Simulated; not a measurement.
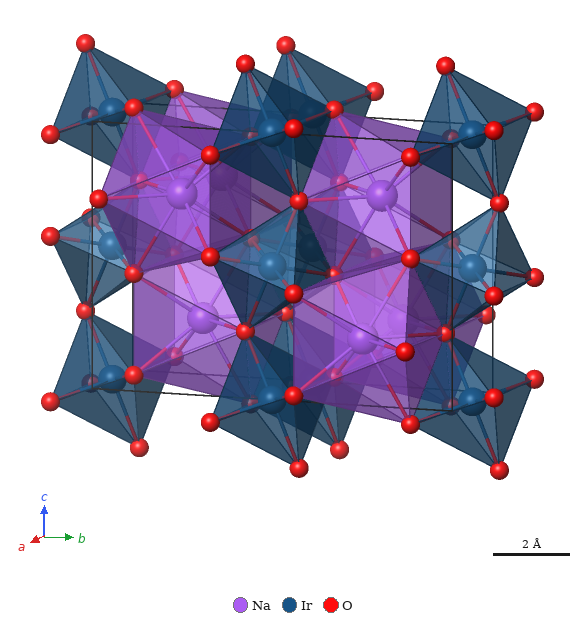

**Figure 1.** The structure as given in the input (polyhedral view of the cell 2 times as large as that of the calculation, set on its symmetry axes, seen slightly off an axis; polyhedra are completed across the faces of the cell). An atom can appear more than once, as a periodic image.

**Geometry relaxation of NaIrO3 (part 1 of 2)**

The run: geometry relaxation of NaIrO3 (10 atoms in the cell). Method and program: DFT PBEsol, scalar-relativistic, plane waves, PAW, no spin polarisation.

The structure derives from a Materials Project entry. It belongs to a series of runs on one base structure; here: the database's cell, atoms relaxed.

## Input file
```yaml
crystal:
  lattice:
    - [1.53854133, -5.0720576313, 0.0]
    - [1.53854133, 5.0720576313, 0.0]
    - [0.0, 0.0, 7.1617379317]
  atoms:
    - { symbol: Na, position: [0.24842421, 0.75157579, 0.25] }
    - { symbol: Na, position: [0.75157579, 0.24842421, 0.75] }
    - { symbol: Ir, position: [0.5, 0.5, 0.5] }
    - { symbol: Ir, position: [0.5, 0.5, 0.0] }
    - { symbol: O, position: [0.57461181, 0.42538819, 0.25] }
    - { symbol: O, position: [0.42538819, 0.57461181, 0.75] }
    - { symbol: O, position: [0.88409153, 0.11590847, 0.44041875] }
    - { symbol: O, position: [0.11590847, 0.88409153, 0.55958125] }
    - { symbol: O, position: [0.88409153, 0.11590847, 0.05958125] }
    - { symbol: O, position: [0.11590847, 0.88409153, 0.94041875] }
basis:
  ecutwfc: 420
kpoints:
  mp_grid: { grid: [12, 12, 6] }
hamiltonian:
  xc: pbesol
scf:
  occupations: { method: gaussian, width: 0.1 }
output:
  forces: true
  stress: true
  eigenvalues: true
  write_density: true
  write_potential: true
  elf: true
  volumetric_format: npy
relax:
  adjacent_minimum: "off"
  f_tol: 0.01
  max_steps: 40
```

Hardware: 2 threads of Arm Neoverse V1, 24 GiB of memory available, shared host.

Launched with:
```bash
dft run input.yaml --threads 2 --pin off --max-ram 5120MiB --backend cpu --events-out ev --progress --plain --runs-dir out
```

## What the program printed
```
Warning: output.stress: scf.convergence.dr2_threshold = 1e-7 eV (the SCF's general default) is looser than the 1e-9 eV advised for a printed stress (1e-10 eV for each atom of the cell: 10). What an SCF threshold leaves in a stress goes as its square root, and in the free energy as the threshold itself, and one threshold admits the most on a small cell: of the crystals measured, under no hybrid functional and no lock of the moments, on runs that ended without the residual-converged pass, on stresses that held no estimate of that error, the worst erred by over 100 MPa in a component at 1e-7 eV an atom and by under 5 at 1e-10. Every solve of this run answers to scf.convergence.dr2_threshold, and the tensor of one is reported: a single SCF on the reported geometry and on this run's grids (its basis.xc_grid and basis.ecutrho_ratio typed), with scf.convergence.dr2_threshold at 1e-9 eV or tighter, prints it and tightens no other solve. Else set scf.convergence.dr2_threshold to 1e-9 eV or tighter. The threshold is an SCF's pass mark: one that does not reach it within its budget of iterations ends unconverged, or closes short of it on a stop that the run arms, and scf.convergence.dr2_threshold's page says what that costs each kind of run
Engine: dft, aarch64-unknown-linux-gnu
Pseudopotentials: kind: paw
Pseudopotential: Na, paw, valence charge 9, recommended cutoff 420 eV (normal), Na.paw
Pseudopotential: Ir, paw, valence charge 17, recommended cutoff 420 eV (normal), Ir.paw
Pseudopotential: O, paw, valence charge 6, recommended cutoff 420 eV (normal), O.paw
Functional definition: PBEsol
  exchange = pbesol_x
  correlation = pbesol_c
Crystal: 10 atoms, lattice volume = 111.774 Å³
Basis set: ecut = 420 eV, 2171 PW (Γ), exchange–correlation on 72×72×96 points (8 copies of the dense FFT grid, shifted against one another)
Bands: 54, of which v1, the nominal top of the filled ones, is band 44 counted from 1 (43 counted from 0)
Symmetry: 8 space group operations
Space group: Cmcm (ITA 63), of the structure as read, at distance tolerance 4.8e-5 Å
k-points: 172 of 864
Non-local potential: Na, projectors of the file, l = 0: 3, l = 1: 2, l = 2: 1
Non-local potential: Ir, projectors of the file, l = 0: 3, l = 1: 2, l = 2: 2, l = 3: 1
Non-local potential: O, projectors of the file, l = 0: 2, l = 1: 2, l = 2: 1
PAW form: soft (Blöchl's): semilocal exchange-correlation on the pseudo side does not see the compensation charge
PAW frozen core: Na, regenerated for the run's functional, and the local potential with it (the file was generated under x = pbe(κ = 0.804, μ = 0.2195149727645171), c = pbe(β = 0.06672455060314922))
PAW frozen core: Ir, regenerated for the run's functional, and the local potential with it (the file was generated under x = pbe(κ = 0.804, μ = 0.2195149727645171), c = pbe(β = 0.06672455060314922))
PAW frozen core: O, regenerated for the run's functional, and the local potential with it (the file was generated under x = pbe(κ = 0.804, μ = 0.2195149727645171), c = pbe(β = 0.06672455060314922))
PAW one-centre angular grid: Na, 110 points (default); XC on 64 Gauss nodes
PAW one-centre angular grid: Ir, 590 points (default); XC on 64 Gauss nodes
PAW one-centre angular grid: O, 110 points (default); XC on 64 Gauss nodes
Initial density: superposition of atomic densities (neutral atoms: chi_scale 0, normalization atom), corrected by the library's trained network
Initial wavefunctions: pseudopotential atomic-orbital guess
Functional: x = pbesol(κ = 0.804, μ = 0.12345679012345678), c = pbesol(β = 0.046)
SCF iter   1: F=—  HF=-29910.784010 eV  |F-HF|=—  |Δ(HF+E_count)|=         —  Δρ=1.85e-2  dr2=3.16e-1  ethr=1.77e-3  ⟨swp⟩=5.8  Hψ=32766  notcnv=0  defer=210
preconditioner: auto → LDOS  [metal: Δε(μ)=0.009 eV  Ē_g=14.719 eV  σ=0.100 eV  W_gap=0.05  n_scr=28 (ndim 8)  ℏωp=29.0 eV  f_vac=0.049  D(μ)=6.22/eV (n_scr^D=62)  β→1.0]
SCF iter   2: F=—  HF=-29910.735558 eV  |F-HF|=—  |Δ(HF+E_count)|=   4.85e-2  Δρ=8.83e-3  dr2=4.85e-2  ethr=3.59e-4  ⟨swp⟩=2.8  Hψ=18326  notcnv=0  defer=615
SCF iter   3: F=—  HF=-29910.723595 eV  |F-HF|=—  |Δ(HF+E_count)|=   1.20e-2  Δρ=3.76e-3  dr2=1.71e-2  ethr=5.51e-5  ⟨swp⟩=2.2  Hψ=15042  notcnv=0  defer=615
SCF iter   4: F=—  HF=-29910.721645 eV  |F-HF|=—  |Δ(HF+E_count)|=   1.95e-3  Δρ=2.05e-3  dr2=4.76e-3  ethr=1.95e-5  ⟨swp⟩=1.0  Hψ=8673  notcnv=0  defer=615
SCF iter   5: F=—  HF=-29910.720842 eV  |F-HF|=—  |Δ(HF+E_count)|=   8.02e-4  Δρ=3.95e-4  dr2=2.23e-4  ethr=5.41e-6  ⟨swp⟩=2.5  Hψ=12732  notcnv=0  defer=615
SCF iter   6: F=—  HF=-29910.720690 eV  |F-HF|=—  |Δ(HF+E_count)|=   1.52e-4  Δρ=6.53e-5  dr2=4.32e-6  ethr=2.54e-7  ⟨swp⟩=2.2  Hψ=9888  notcnv=0  defer=615
SCF iter   7: F=-29910.720690 eV  HF=-29910.720690 eV  |F-HF|=9.85e-8  |Δ(HF+E_count)|=   1.44e-9  Δρ=1.61e-5  dr2=2.37e-7  ethr=2.84e-9  ⟨swp⟩=14.1  Hψ=70367  notcnv=0
SCF 1 converged in 7 iterations: F = -29910.720690 eV  dr2 = 2.37e-7
  Residual-converged pass: ⟨swp⟩=1.0  Hψ=9976  notcnv=0  max |occ|·‖R‖ = 7.0e-9 eV (tolerance 1.0e-8 eV)  dr2=2.37e-7  dr2_onsite=2.84e-8  max |Δocc| = 6.2e-11
  greatest PAW one-centre occupation: 1.000 electrons in one spin orbital (limit 2), on the Ir atom at site 3 (counted from 0), in its partial waves of l = 0
relax step   1: F+E_penalty+E_count = -29910.72069006 eV  Δ(F+E_penalty+E_count) = +0.000e0 eV  max|allowed force component| = 4.503e-1 eV/Å  Δτ_max = 0.0000 Å  (7 SCF iters, dr2 threshold 2.50e-6 eV, accepted)
Initial density: handed on by an earlier stage of this run
Initial wavefunctions: those handed on with the density
iter 1 solved again at ethr=2.20e-5 eV; its pass at ethr=3.10e-3 eV (dr2=1.93e-2 eV) is discarded
SCF iter   1: F=—  HF=-29910.752775 eV  |F-HF|=—  |Δ(HF+E_count)|=         —  Δρ=4.98e-3  dr2=1.96e-2  ethr=2.20e-5  ⟨swp⟩=1.0  Hψ=23905  notcnv=0  defer=609
preconditioner: auto → LDOS  [metal: Δε(μ)=0.003 eV  Ē_g=14.855 eV  σ=0.100 eV  W_gap=0.02  n_scr=28 (ndim 8)  ℏωp=29.0 eV  f_vac=0.052  D(μ)=5.41/eV (n_scr^D=58)  β→1.0]
SCF iter   2: F=—  HF=-29910.749732 eV  |F-HF|=—  |Δ(HF+E_count)|=   3.04e-3  Δρ=2.26e-3  dr2=2.83e-3  ethr=2.20e-5  ⟨swp⟩=2.1  Hψ=13333  notcnv=0  defer=609
SCF iter   3: F=—  HF=-29910.748952 eV  |F-HF|=—  |Δ(HF+E_count)|=   7.80e-4  Δρ=1.02e-3  dr2=1.22e-3  ethr=3.22e-6  ⟨swp⟩=2.0  Hψ=15576  notcnv=0  defer=609
SCF iter   4: F=—  HF=-29910.748808 eV  |F-HF|=—  |Δ(HF+E_count)|=   1.44e-4  Δρ=6.18e-4  dr2=3.79e-4  ethr=1.38e-6  ⟨swp⟩=1.0  Hψ=8682  notcnv=0  defer=609
SCF iter   5: F=—  HF=-29910.748742 eV  |F-HF|=—  |Δ(HF+E_count)|=   6.61e-5  Δρ=1.30e-4  dr2=2.02e-5  ethr=4.30e-7  ⟨swp⟩=2.2  Hψ=11556  notcnv=0  defer=609
SCF iter   6: F=-29910.748738 eV  HF=-29910.748739 eV  |F-HF|=1.97e-7  |Δ(HF+E_count)|=   3.03e-6  Δρ=1.79e-5  dr2=3.22e-7  ethr=1.44e-8  ⟨swp⟩=15.1  Hψ=75547  notcnv=0
SCF 2 converged in 6 iterations: F = -29910.748738 eV  dr2 = 3.22e-7
relax step   2: F+E_penalty+E_count = -29910.74873844 eV  Δ(F+E_penalty+E_count) = -2.805e-2 eV  max|allowed force component| = 7.892e-2 eV/Å  Δτ_max = 0.0190 Å  (6 SCF iters, dr2 threshold 1.27e-5 eV, accepted)
SCF iter   1: F=—  HF=-29910.751299 eV  |F-HF|=—  |Δ(HF+E_count)|=         —  Δρ=1.66e-3  dr2=2.04e-3  ethr=4.57e-5  ⟨swp⟩=2.0  Hψ=15657  notcnv=0  defer=592
preconditioner: auto → LDOS  [metal: Δε(μ)=0.004 eV  Ē_g=14.871 eV  σ=0.100 eV  W_gap=0.02  n_scr=28 (ndim 8)  ℏωp=29.0 eV  f_vac=0.053  D(μ)=5.35/eV (n_scr^D=58)  β→1.0]
SCF iter   2: F=—  HF=-29910.751021 eV  |F-HF|=—  |Δ(HF+E_count)|=   2.78e-4  Δρ=6.51e-4  dr2=2.59e-4  ethr=2.32e-6  ⟨swp⟩=2.2  Hψ=14571  notcnv=0  defer=582
SCF iter   3: F=—  HF=-29910.750863 eV  |F-HF|=—  |Δ(HF+E_count)|=   1.58e-4  Δρ=3.37e-4  dr2=1.31e-4  ethr=2.95e-7  ⟨swp⟩=2.1  Hψ=13947  notcnv=0  defer=582
SCF iter   4: F=—  HF=-29910.750844 eV  |F-HF|=—  |Δ(HF+E_count)|=   1.93e-5  Δρ=1.57e-4  dr2=2.56e-5  ethr=1.49e-7  ⟨swp⟩=1.3  Hψ=8892  notcnv=0  defer=582
SCF iter   5: F=—  HF=-29910.750839 eV  |F-HF|=—  |Δ(HF+E_count)|=   4.19e-6  Δρ=3.31e-5  dr2=1.33e-6  ethr=2.91e-8  ⟨swp⟩=2.2  Hψ=11714  notcnv=0  defer=582
SCF iter   6: F=-29910.750839 eV  HF=-29910.750839 eV  |F-HF|=2.97e-8  |Δ(HF+E_count)|=   2.21e-7  Δρ=6.70e-6  dr2=4.55e-8  ethr=4.42e-10  ⟨swp⟩=13.5  Hψ=60600  notcnv=0
SCF 3 converged in 6 iterations: F = -29910.750839 eV  dr2 = 4.55e-8
relax step   3: F+E_penalty+E_count = -29910.75083915 eV  Δ(F+E_penalty+E_count) = -2.101e-3 eV  max|allowed force component| = 3.072e-2 eV/Å  Δτ_max = 0.0086 Å  (6 SCF iters, dr2 threshold 3.89e-7 eV, accepted)
SCF iter   1: F=—  HF=-29910.751219 eV  |F-HF|=—  |Δ(HF+E_count)|=         —  Δρ=5.94e-4  dr2=1.77e-4  ethr=3.74e-6  ⟨swp⟩=2.0  Hψ=16333  notcnv=0  defer=454
preconditioner: auto → LDOS  [metal: Δε(μ)=0.004 eV  Ē_g=14.872 eV  σ=0.100 eV  W_gap=0.02  n_scr=28 (ndim 8)  ℏωp=29.0 eV  f_vac=0.053  D(μ)=5.40/eV (n_scr^D=58)  β→1.0]
SCF iter   2: F=—  HF=-29910.751185 eV  |F-HF|=—  |Δ(HF+E_count)|=   3.37e-5  Δρ=2.19e-4  dr2=4.05e-5  ethr=2.02e-7  ⟨swp⟩=2.1  Hψ=16473  notcnv=0  defer=446
SCF iter   3: F=—  HF=-29910.751068 eV  |F-HF|=—  |Δ(HF+E_count)|=   1.17e-4  Δρ=6.80e-5  dr2=3.83e-6  ethr=4.60e-8  ⟨swp⟩=2.0  Hψ=12996  notcnv=0  defer=446
SCF iter   4: F=—  HF=-29910.751067 eV  |F-HF|=—  |Δ(HF+E_count)|=   8.38e-7  Δρ=2.82e-5  dr2=9.20e-7  ethr=4.35e-9  ⟨swp⟩=2.5  Hψ=15025  notcnv=0  defer=446
SCF iter   5: F=—  HF=-29910.751067 eV  |F-HF|=—  |Δ(HF+E_count)|=   1.06e-7  Δρ=1.25e-5  dr2=2.01e-7  ethr=1.04e-9  ⟨swp⟩=1.0  Hψ=8684  notcnv=0  defer=446
SCF iter   6: F=-29910.751067 eV  HF=-29910.751067 eV  |F-HF|=2.87e-9  |Δ(HF+E_count)|=   3.29e-8  Δρ=2.20e-6  dr2=4.36e-9  ethr=1.14e-10  ⟨swp⟩=12.2  Hψ=54197  notcnv=0
SCF 4 converged in 6 iterations: F = -29910.751067 eV  dr2 = 4.36e-9
relax step   4: F+E_penalty+E_count = -29910.75106665 eV  Δ(F+E_penalty+E_count) = -2.275e-4 eV  max|allowed force component| = 7.611e-3 eV/Å  Δτ_max = 0.0042 Å  (6 SCF iters, accepted)
```

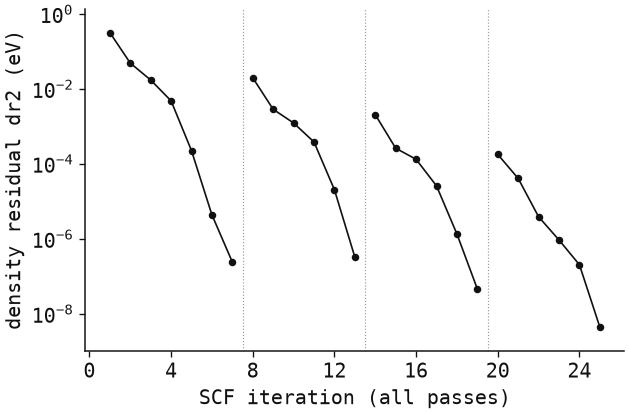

**Figure 2.** Convergence of the self-consistent field: density residual dr2 against the SCF iteration. The dotted lines part the SCF passes of the relaxation: geometry steps, rejected trials and re-solves on a re-selected basis. The passes take 7, 6, 6 and 6 iterations.

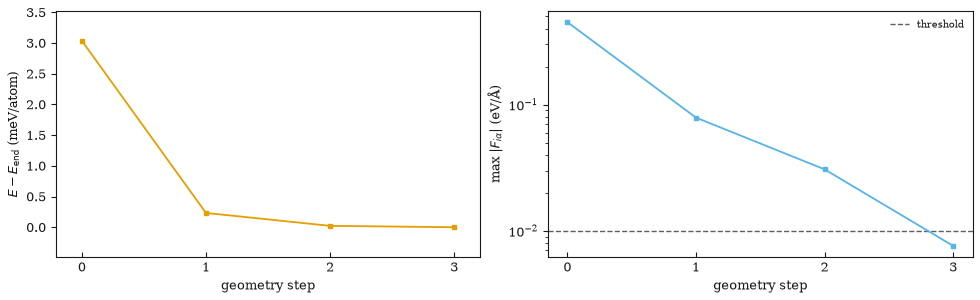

**Figure 3.** Progress of the relaxation, step by step (the first geometry is step 0 here and step 1 in the log).

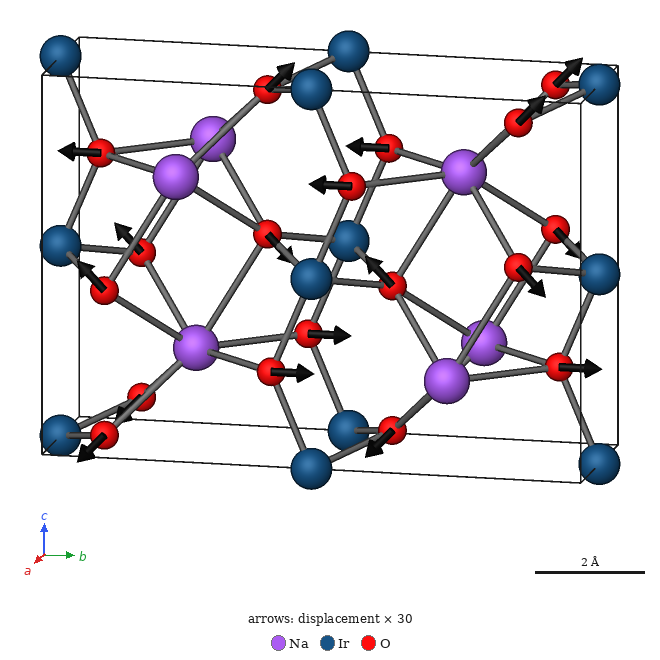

**Figure 4.** The starting structure with the displacements as black arrows, magnified 30 times (ball-and-stick view of the cell 2 times as large as that of the calculation, set on its symmetry axes, seen slightly off an axis). The largest moves, 0.027 Å, are those of O5 and O6. By element the largest moves are O 0.027 Å, Na 0.002 Å. Ir stays in place. The cell stays as it was. Among the contacts that change: Na1–O7 2.474 → 2.495 Å, Na1–O5 2.340 → 2.359 Å, Ir3–O7 1.983 → 1.969 Å, Ir3–O5 1.944 → 1.933 Å. The space group stays Cmcm (No. 63). The energy falls by 3.0 meV per atom in 3 geometry steps. The largest force component goes from 0.45 to 0.0076 eV/Å. (Atoms are counted from 1 in the order of the input.)

```
SCF converged after 6 iterations
Free energy (F): -29910.751067 eV
Harris-Foulkes:  -29910.751067 eV  (|F-HF|=2.87e-9)
Internal energy: -29910.724170 eV  (E = F + TS)
E sigma→0 (E₀):  -29910.737618 eV
Entropy (-TS):   -0.026897 eV (-2.690 meV/atom)
Fermi energy:    10.023622 eV
--- Per-component energies (eV) ---
  E_band       = -968.068879
  E_kinetic    = 2526.154744
  E_local      = -8035.952706  (includes V_loc(G=0)·N_el)
  E_nonlocal   = 673.806279
  E_hartree    = 2938.352017
  E_xc         = -1041.549844
  E_vxc        = -1252.570478  (∫ρ·V_xc dr)
  E_paw        = -19595.050584  (= ΣΔE_a)
  E_vpaw       = -756.227246  (= ΣTr[D̂ρ^β])
  E_aug_tail   = 0.014518  (compensation charges beyond the density's cutoff)
  E_ewald      = -7377.350279
  E_core_change = 0.851685  (= ΣΔE_core)
  E_smearing   = -0.026897  (= −TS)
  E_closure    = -0.000000  (closes the sum)
  Σ components = -29910.751067   (vs F -29910.751067, Δ=0.00e0)
```

Timing: the PBEsol relaxation behind this (10 atoms in its input) needed 2 min (wall time) on 2 threads of Arm Neoverse V1. The machine was shared with other jobs. The program was a development build.
